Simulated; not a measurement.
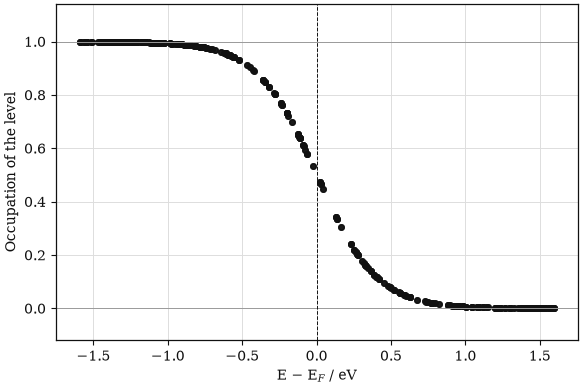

Occupations of the one-electron levels of the k mesh against their energy, from a run on La₂InNi₂, space group P4/mbm, 10 atoms in the cell, with the program.

### Which smearing scheme was used (Fermi-Dirac, Gaussian, Methfessel-Paxton or cold), and about what width?

Fermi-Dirac smearing with a width of 0.2 eV. The occupations stay between 0 and 1 and have long exponential tails; the slope at the Fermi level is 1/(4 × width).

### Is that width safe?

It is wide: energies, forces and moments pick up smearing errors, and small gaps get partly filled, so it should be reduced or extrapolated to zero width.

Timing: the run behind this (10 atoms in its input) took 6.7 min (wall time) on one thread of Arm Neoverse V2. The host was shared, so the time is rough. The program was a development build.
